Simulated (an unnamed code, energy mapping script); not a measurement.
# NaNiO2: J from the energies of magnetic orders, part 2 of 2

Wanted: the magnetic order of NaNiO2, its couplings and an estimate of its ordering temperature, by PBE+U (6 eV).

PBE with U = 6 eV on Ni d, ortho-atomic projectors; plane waves, U on orthogonalised atomic orbitals unless named otherwise, collinear spin, no spin–orbit coupling.

So far. Step 4 (Run 1 (parallel; cell A, 8 atoms)): The run ends ferromagnetic.

**5. Run 2 (compensated +−; cell A, 8 atoms)**

This order reverses 2 of the 2 neighbours at 2.86 Å and 2 of the 4 neighbours at 3.02 Å, counted for an average magnetic atom.

Contents of input.yaml:

```yaml
crystal:
  lattice:
    - [2.665, -1.43, 0.0]
    - [-2.665, -4.29, 0.0]
    - [-0.707340739, 1.43, -5.235997538]
  atoms:
    - { symbol: Na, position: [0.25, 0.75, 0.5] }
    - { symbol: Na, position: [0.75, 0.25, 0.5] }
    - { symbol: Ni, position: [0.0, 0.0, 0.0], spin: 2.0 }
    - { symbol: Ni, position: [0.5, 0.5, 0.0], spin: -2.0 }
    - { symbol: O, position: [0.622, 0.861, 0.205] }
    - { symbol: O, position: [0.122, 0.361, 0.205] }
    - { symbol: O, position: [0.878, 0.639, 0.795] }
    - { symbol: O, position: [0.378, 0.139, 0.795] }
magnetization:
  spin_polarized: true
kpoints:
  mp_grid: { grid: [9, 6, 5] }
hamiltonian:
  xc: pbe
  hubbard:
    sites:
      - { species: Ni, l: d, u_eff: 6.0 }
      - { site: 2, l: d, u_eff: 6.0, starting_ns: [{ spin: up, occupation_matrix: ni2_major }, { spin: down, occupation_matrix: ni2_minor }] }
      - { site: 3, l: d, u_eff: 6.0, starting_ns: [{ spin: up, occupation_matrix: ni2_minor }, { spin: down, occupation_matrix: ni2_major }] }
    projectors: ortho-atomic
    occupation_matrices:
      ni2_major:
        matrix:
          - [0.998, -0.001, 0.0, 0.0, 0.0]
          - [-0.001, 0.992, 0.0, -0.004, 0.0]
          - [0.0, 0.0, 0.83, 0.0, 0.11]
          - [0.0, -0.004, 0.0, 0.994, 0.0]
          - [0.0, 0.0, 0.11, 0.0, 0.926]
      ni2_minor:
        matrix:
          - [0.995, 0.032, 0.0, 0.026, 0.0]
          - [0.032, 0.513, 0.0, -0.386, 0.0]
          - [0.0, 0.0, 0.559, 0.0, 0.314]
          - [0.026, -0.386, 0.0, 0.69, 0.0]
          - [0.0, 0.0, 0.314, 0.0, 0.773]
scf:
  occupations: { method: fermi_dirac, width: 0.05 }
output:
  eigenvalues: true
  write_density: true
  write_potential: true
  elf: true
  volumetric_format: npy
```

On the command line:

```
dft run input.yaml --threads 4 --pin off --max-ram 8192MiB --backend cpu --events-out ev --progress --plain --runs-dir out
```

Numbers of over 12 decimals in the logs are rounded to 6 here.

The log of the run:

```text
[...]
Crystal: 8 atoms, lattice volume = 79.816 Å³
Basis set: ecut = 420 eV, 1561 PW (Γ)
Bands: 50, of which v1, the nominal top of the filled ones, is band 39 counted from 1 (38 counted from 0)
Symmetry: 2 space group operations
[...]
k-points: 136 of 270
[...]
Starting moments: Σ|m| = 4 μB on 2 of 8 sites
Starting magnetic order: antiferromagnet; a translation exchanges its spin sublattices: spin-degenerate at every k-point
[...]
SCF iter   1: F=—  HF=-16921.028373 eV  |F-HF|=—  |Δ(HF+E_count)|=         —  Δρ=1.46e-1 (↑1.46e-1 ↓1.46e-1)  dr2=3.49e1  dr2_m=4.18e0  M=0.000 μB ∫|m|=2.122 μB  β_m=0.30  ethr=3.10e-3  ⟨swp⟩=5.8  Hψ=23220  notcnv=0  defer=9
[...]
SCF iter   2: F=—  HF=-16916.958095 eV  |F-HF|=—  |Δ(HF+E_count)|=    4.07e0  Δρ=5.98e-2 (↑5.98e-2 ↓5.98e-2)  dr2=3.51e0  dr2_m=9.33e-1  M=0.000 μB ∫|m|=2.869 μB  β_m=0.30  ethr=3.10e-3  ⟨swp⟩=3.3  Hψ=15438  notcnv=0  defer=352
[...]
spin=Collinear: Resta preconditioning applied to the charge; magnetization (m = ρ↑ − ρ↓) channel mixes plain (no charge-response kernel on spin).
SCF iter   3: F=—  HF=-16916.608395 eV  |F-HF|=—  |Δ(HF+E_count)|=   3.50e-1  Δρ=3.74e-2 (↑3.74e-2 ↓3.74e-2)  dr2=1.25e0  dr2_m=4.37e-1  M=0.000 μB ∫|m|=2.871 μB  β_m=0.30  ethr=3.10e-3  ⟨swp⟩=2.6  Hψ=11332  notcnv=0  defer=527
[...]
SCF iter  19: F=-16916.603330 eV  HF=-16916.603330 eV  |F-HF|=1.01e-8  |Δ(HF+E_count)|=   8.38e-8  Δρ=2.55e-6 (↑2.55e-6 ↓2.55e-6)  dr2=9.16e-9  dr2_m=1.09e-9  M=0.000 μB ∫|m|=2.970 μB  ethr=1.28e-10  ⟨swp⟩=2.9  Hψ=13607  notcnv=0
SCF 1 converged in 19 iterations: F = -16916.603330 eV  dr2 = 9.16e-9
[...]
SCF converged after 19 iterations
Magnetization: 0.0000 μB (39.0000 up, 39.0000 down)
Absolute magnetization: 2.9884 μB (∫|ρ↑−ρ↓|, with the PAW one-centre terms)
[...]
Per-site moments (μB) at R_I (Å): [(-1.5756726747689717e-17, 0.945011), (1.4896666651941935e-17, 0.945011), (1.148334, 0.805007), (-1.148334, 0.805007), (0.056630, 0.805007), (-0.056630, 0.805007), (-0.056630, 0.805007), (0.056630, 0.805007)]
Free energy (F): -16916.603330 eV
[...]
Internal energy: -16916.598665 eV  (E = F + TS)
E sigma→0 (E₀):  -16916.600997 eV
Entropy (-TS):   -0.004665 eV (-0.583 meV/atom)
Fermi energy:    8.927858 eV
[...]
--- Specified on-site occupations, and those of the state reported ---
  electrons in the specified blocks: 16.5400 specified, 16.5473 found
[...]
--- Band table (eV; the first three rows and the last of 272) ---
  k-point 0 ↑: bands = [... 35 lower, 7.6126, 7.8057, 8.0324, 8.8061, 9.6224, 11.5391, 11.9337, 13.4730, ... 7 higher]
  k-point 1 ↑: bands = [... 35 lower, 7.3661, 7.7815, 7.9722, 8.8392, 9.6615, 11.5632, 11.9614, 13.9423, ... 7 higher]
  k-point 2 ↑: bands = [... 35 lower, 7.2365, 7.7428, 7.9091, 8.8888, 9.7274, 11.6036, 11.9947, 15.0347, ... 7 higher]
  k-point 135 ↓: bands = [... 35 lower, 6.8588, 7.0847, 7.2825, 8.3240, 9.3608, 11.3634, 11.9363, 17.3771, ... 7 higher]
Occupation matrices written to <dir>
```

Elapsed: 14 s, on 4 threads of Arm Neoverse V2, shared host; peak memory 0.97 GiB.

Spin moment in the sphere by atom:

```
atom  spin moment in the sphere (μB)
 Na1                            0.00
 Na2                            0.00
 Ni3                            1.15
 Ni4                           -1.15
  O5                            0.06
  O6                           -0.06
  O7                           -0.06
  O8                            0.06
```

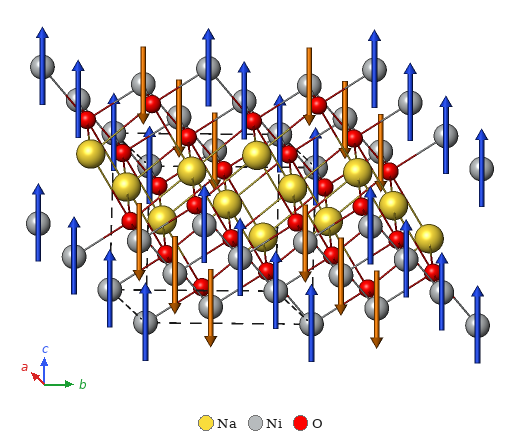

Spin moment in the sphere as arrows, the longest 1.15 μB. Up and down stand for the sign. Arrows give size and sign along the axis of quantisation, drawn up and down the page. The two directions have two colours. Bonds to atoms that aren't drawn are left out. 3×2×1 cells are drawn. Some periodic images of atoms are drawn too.

The run ends antiferromagnetic, 12.26 meV a magnetic atom above the parallel order of its cell (energies taken at zero occupation width, not the printed F).

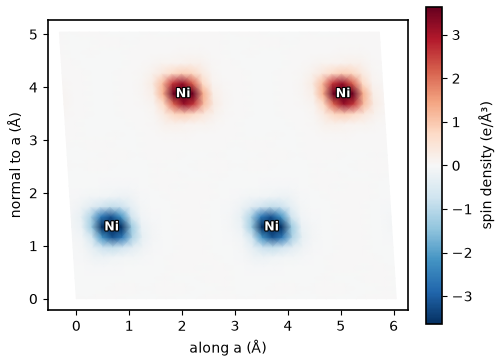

Spin density in the ab plane at fractional z = 0.000, with atoms of Ni within 0.2 Å of it. The map starts off the cell's origin, so that atoms lie inside it.

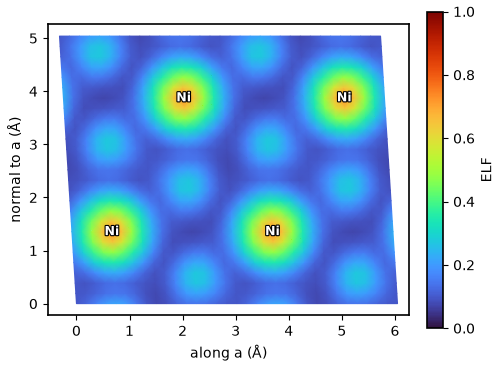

ELF in the ab plane at fractional z = 0.000, with atoms of Ni within 0.2 Å of it. It is the smooth field of the valence electrons, not physical close to the nuclei. The map starts off the cell's origin, so that atoms lie inside it.

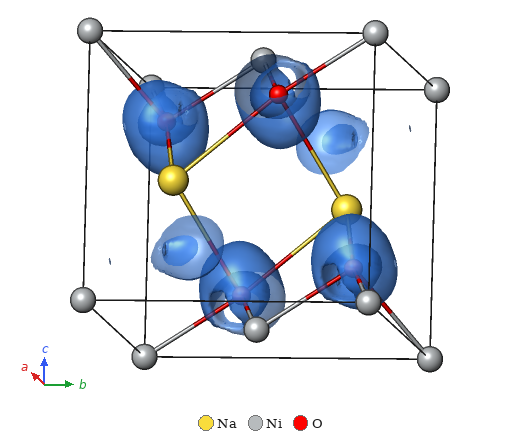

Surface of ELF = 0.79. Bonds to atoms that aren't drawn are left out.

**6. Run 3 (parallel; cell B, 8 atoms)**

The parallel order again, as the reference for this cell.

This run holds the same structure in another cell (a 3.024 → 2.860 Å, b 5.050 → 5.330 Å, c 5.474 → 5.590 Å, α 98.8 → 110.5°, β 103.7 → 90.0°, γ 93.6 → 90.0°).

Contents of input.yaml:

```yaml
crystal:
  lattice:
    - [0.0, -2.86, 0.0]
    - [5.33, 0.0, 0.0]
    - [-1.957659261, 0.0, 5.235997538]
  atoms:
    - { symbol: Na, position: [0.0, 0.5, 0.5] }
    - { symbol: Na, position: [0.5, 0.0, 0.5] }
    - { symbol: Ni, position: [0.0, 0.0, 0.0], spin: 2.0 }
    - { symbol: Ni, position: [0.5, 0.5, 0.0], spin: 2.0 }
    - { symbol: O, position: [0.0, 0.278, 0.795] }
    - { symbol: O, position: [0.5, 0.778, 0.795] }
    - { symbol: O, position: [0.0, 0.722, 0.205] }
    - { symbol: O, position: [0.5, 0.222, 0.205] }
magnetization:
  spin_polarized: true
kpoints:
  mp_grid: { grid: [9, 6, 5] }
hamiltonian:
  xc: pbe
  hubbard:
    sites:
      - { species: Ni, l: d, u_eff: 6.0 }
      - { site: 2, l: d, u_eff: 6.0, starting_ns: [{ spin: up, occupation_matrix: ni2_major }, { spin: down, occupation_matrix: ni2_minor }] }
      - { site: 3, l: d, u_eff: 6.0, starting_ns: [{ spin: up, occupation_matrix: ni2_major }, { spin: down, occupation_matrix: ni2_minor }] }
    projectors: ortho-atomic
    occupation_matrices:
      ni2_major:
        matrix:
          - [0.998, -0.001, 0.0, 0.0, 0.0]
          - [-0.001, 0.992, 0.0, -0.004, 0.0]
          - [0.0, 0.0, 0.83, 0.0, 0.11]
          - [0.0, -0.004, 0.0, 0.994, 0.0]
          - [0.0, 0.0, 0.11, 0.0, 0.926]
      ni2_minor:
        matrix:
          - [0.995, 0.032, 0.0, 0.026, 0.0]
          - [0.032, 0.513, 0.0, -0.386, 0.0]
          - [0.0, 0.0, 0.559, 0.0, 0.314]
          - [0.026, -0.386, 0.0, 0.69, 0.0]
          - [0.0, 0.0, 0.314, 0.0, 0.773]
scf:
  occupations: { method: fermi_dirac, width: 0.05 }
output:
  eigenvalues: true
```

The log of the run:

```text
[...]
Crystal: 8 atoms, lattice volume = 79.816 Å³
Basis set: ecut = 420 eV, 1567 PW (Γ)
Bands: 50, of which v1, the nominal top of the filled ones, is band 39 counted from 1 (38 counted from 0)
Symmetry: 8 space group operations
[...]
k-points: 80 of 270
[...]
Starting moments: Σ|m| = 4 μB on 2 of 8 sites
[...]
k-point 0 ↑: bands = [... 35 lower, 7.7453, 7.9340, 8.0306, 8.6236, 8.9657, 9.8596, 9.9032, 13.3846, ... 7 higher]
  k-point 1 ↑: bands = [... 35 lower, 7.4224, 7.9092, 7.9939, 8.4968, 8.9955, 9.8549, 9.9272, 13.8775, ... 7 higher]
  k-point 2 ↑: bands = [... 35 lower, 7.0171, 7.8703, 7.9459, 8.2890, 9.0388, 9.8472, 9.9648, 14.9957, ... 7 higher]
  k-point 79 ↓: bands = [... 35 lower, 6.9994, 7.3120, 7.3145, 11.5564, 11.5853, 12.0522, 12.0611, 17.1525, ... 7 higher]
Occupation matrices written to <dir>
[key lines of the parts left out:]
SCF converged after 16 iterations
Magnetization: 2.0000 μB (40.0000 up, 38.0000 down)
Free energy (F): -16916.629806 eV
Fermi energy:    8.946521 eV
```

Elapsed: 15 s, on 4 threads; peak memory 0.77 GiB; 56 s of CPU time.

The run ends ferromagnetic. For each magnetic atom its energy differs from the parallel run of the first cell by -0.30 meV, an error that one common reference would have brought in.

**7. Order 4: compensated +−, cell B of 8 atoms**

This order reverses 0 of the 2 neighbours at 2.86 Å and 4 of the 4 neighbours at 3.02 Å, counted for an average magnetic atom.

input.yaml, as its differences from that of step 6:

```diff
@@ -9,3 +9,3 @@
     - { symbol: Ni, position: [0.0, 0.0, 0.0], spin: 2.0 }
-    - { symbol: Ni, position: [0.5, 0.5, 0.0], spin: 2.0 }
+    - { symbol: Ni, position: [0.5, 0.5, 0.0], spin: -2.0 }
     - { symbol: O, position: [0.0, 0.278, 0.795] }
@@ -24,3 +24,3 @@
       - { site: 2, l: d, u_eff: 6.0, starting_ns: [{ spin: up, occupation_matrix: ni2_major }, { spin: down, occupation_matrix: ni2_minor }] }
-      - { site: 3, l: d, u_eff: 6.0, starting_ns: [{ spin: up, occupation_matrix: ni2_major }, { spin: down, occupation_matrix: ni2_minor }] }
+      - { site: 3, l: d, u_eff: 6.0, starting_ns: [{ spin: up, occupation_matrix: ni2_minor }, { spin: down, occupation_matrix: ni2_major }] }
     projectors: ortho-atomic
```

The log of the run:

```text
[...]
Crystal: 8 atoms, lattice volume = 79.816 Å³
Basis set: ecut = 420 eV, 1567 PW (Γ)
Bands: 50, of which v1, the nominal top of the filled ones, is band 39 counted from 1 (38 counted from 0)
Symmetry: 4 space group operations
[...]
k-points: 80 of 270
[...]
Starting moments: Σ|m| = 4 μB on 2 of 8 sites
[...]
k-point 0 ↑: bands = [... 35 lower, 7.6542, 7.8392, 8.0419, 8.7572, 9.9442, 11.7106, 11.9714, 13.4752, ... 7 higher]
  k-point 1 ↑: bands = [... 35 lower, 7.3844, 7.8158, 7.9855, 8.7158, 9.9537, 11.7166, 11.9782, 13.9438, ... 7 higher]
  k-point 2 ↑: bands = [... 35 lower, 7.1158, 7.7784, 7.9230, 8.6550, 9.9682, 11.7263, 11.9793, 15.0365, ... 7 higher]
  k-point 79 ↓: bands = [... 35 lower, 6.8652, 7.1298, 7.2606, 8.7333, 9.5067, 11.5196, 12.0559, 17.1316, ... 7 higher]
Occupation matrices written to <dir>
[key lines of the parts left out:]
SCF converged after 19 iterations
Magnetization: 0.0000 μB (39.0000 up, 39.0000 down)
Free energy (F): -16916.628353 eV
Fermi energy:    8.884388 eV
```

Run time: 8.5 s. Hardware: 4 threads; peak memory 0.74 GiB.

The run ends antiferromagnetic, 0.42 meV a magnetic atom below the parallel order of its cell (energies taken at zero occupation width, not the printed F).

**8. From energies to couplings**

Each energy difference is a sum of couplings weighted by the pairs that the order reverses. A few near shells are fitted to the differences by least squares. Energies are those extrapolated to zero occupation width, not the free energies F.

Energies from the parallel order of the same cell:

```
                   order  atoms  energy (meV a magnetic atom)  moments (μB)  moments kept as typed  opposed neighbours at 2.86, 3.02 Å
      parallel in cell A      8                          0.00          1.19                    yes                                0, 0
compensated +− in cell A      8                         12.26          1.15                    yes                                2, 2
      parallel in cell B      8                          0.00          1.19                    yes                                0, 0
compensated +− in cell B      8                         -0.42          1.18                    yes                                0, 4
```

The Heisenberg fit (each pair counts twice, positive J is ferromagnetic):

```
 pair  distance (Å)  neighbours  J (meV)
Ni–Ni          2.86           2     3.12
Ni–Ni          3.02           4  -0.0520
```

These orders cannot tell some unfitted shells from fitted ones: the value at 2.86 Å holds J(2.86) + J(5.33) and the value at 3.02 Å holds J(3.02) + J(5.05) + J(5.47); other unfitted shells add to the values wholly or in part. No temperature is drawn.

Limits of this fit: some orders are gapless and others have a gap.

**9. Outcome**

```yaml
lowest_order_tried: compensated +− in cell B
largest_fitted_value_a_combination_of_shells_ni_ni_at_2p86_a: 3.12 meV
```

What this shows: Of the orders tried, NaNiO2 prefers the order “compensated +− in cell B” under PBE+U (6 eV), with 0 of 2 neighbours at 2.86 Å and 4 of 4 neighbours at 3.02 Å opposed. The margin is only 0.42 meV a magnetic atom, within reach of the numerical errors of such runs. Orders that were not tried, spirals among them, may lie lower. The largest fitted value is 3.1 meV, at 2.86 Å. It is a combination of shells that these orders cannot split, so neither its size nor its sign can be laid on that pair alone. The orders also reverse pairs at 5.05, 5.33 and 5.47 Å, which are not fitted, so the fitted values hold their part too. No fitted order reverses the pairs at 5.59 and 5.72 Å, so their coupling is unknown and is set to zero in the model. 2 energy differences fix 2 couplings with none to spare, so the fit tests nothing. In the fitted orders moments change by up to 3.4 % against the parallel run of the same cell, so their size stays put. With a near shell that the orders cannot separate, no temperature is given. The fit is in doubt: some orders are gapless and others have a gap. The couplings are then rough, the small ones most of all.

[Logs and program files are shortened in this print: banners, set-up blocks, solver, clock and traceback lines can be left out without a mark of their own.]

[Logs are printed without paths, hosts, clocks, repeated set-up lines and the standing remarks that a program may print on its own settings, such as how far it seeks lower states.]

[Hosts, paths, dates, database ids (printed as entryN), source tags and the programs' standing remarks are cut or masked in the printed files.]

[Where a cell is said to come from a database of computed structures, the database is the Materials Project.]
